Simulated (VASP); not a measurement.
# How the atoms sit in PtGe

PtGe in the orthorhombic space group Pnma, with a = 5.841 Å, b = 3.730 Å and c = 6.203 Å. This is the relaxed structure, by PBE in VASP.

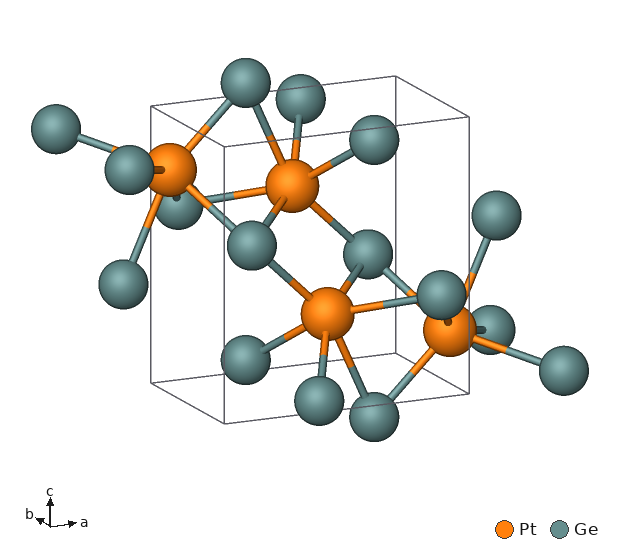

The frame is the conventional cell. Atoms beyond the cell are drawn where they complete the neighbours of those inside.

Around each Pt lie six Ge, three at 2.51–2.55 Å and three at 2.68–2.70 Å. Each Ge is bound to six Pt. The bonds link all atoms into one three-dimensional net.

The conventional cell holds 4 formula units in 135.1 Å³, which makes a density of 13.16 g/cm³.

Cost of the run (VASP, cell relaxation, PBE, GePt, 8 atoms, k-mesh 4×5×3, cutoff 350 eV): 2.4 min of wall time on 4 MPI ranks of Intel Xeon Platinum 8375C at 2.90GHz (Ice Lake), shared host.
